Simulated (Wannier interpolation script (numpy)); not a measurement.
# AlRu: spin Hall effect against filling

AlRu (space group Pm3̄m, No. 221), a = 2.992 Å. The sum runs over 105 × 105 × 105 k-points of a Wannier model, built from a PBE run with spin–orbit coupling in Quantum ESPRESSO on 5 × 5 × 5 points, with Fermi occupations at 300 K. The component σ^z_xy gives the flow along x of spin along z when the field points along y; the unit is (ħ/e) S/cm, and numbers given in ħ/2e are twice as large. In this cubic crystal one number holds for every such set of perpendicular axes, up to the sign.

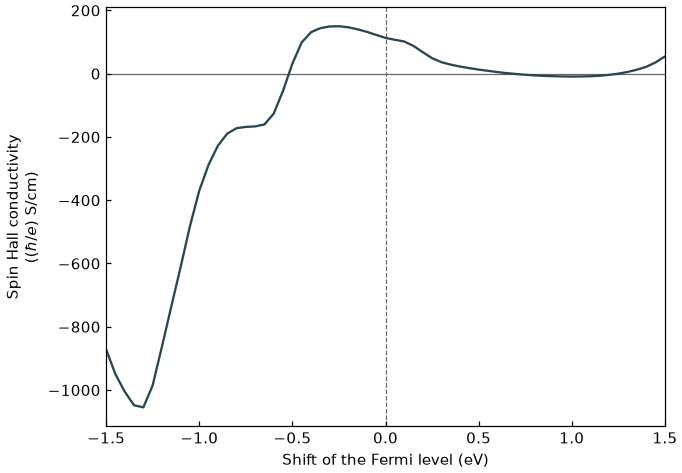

At the Fermi level the spin Hall conductivity is 113 (ħ/e) S/cm. Within 0.1 eV to either side it lies between 102 and 132 (ħ/e) S/cm. The curve lies farthest from zero at −1.30 eV, with −1050 (ħ/e) S/cm. The unnamed code, with its own potentials, gives 86 (ħ/e) S/cm for the same cell, so the digits say more than the method can. Small kinks in the curve can come from the finite mesh. Moving along the axis means filling or emptying the same bands, so it only hints at what an alloy would do. The sum holds the intrinsic contribution only, without scattering.

Unless a measurement is named, the values are calculated.

Wall times in the study that this comes from, which may hold more runs than are used here (PBE, spin-orbit, AlRu, 2 atoms, cutoff 966 eV), on shared hosts:

| program | run | k-mesh | hardware | wall time |
| --- | --- | --- | --- | --- |
| Quantum ESPRESSO's pw.x | SCF | 7×7×7 | 2 MPI ranks of Arm Neoverse V2 | 13 s |
| Quantum ESPRESSO's pw.x | states at fixed density | 5×5×5 | 2 MPI ranks of Arm Neoverse V2 | 2.7 min |
| Wannier interpolation script | sums over meshes up to 105×105×105 | 5×5×5 | 2 threads of Arm Neoverse V2 | 72 s |

Each time is that of one step. Some steps read the files of earlier runs, which need not all be listed here.
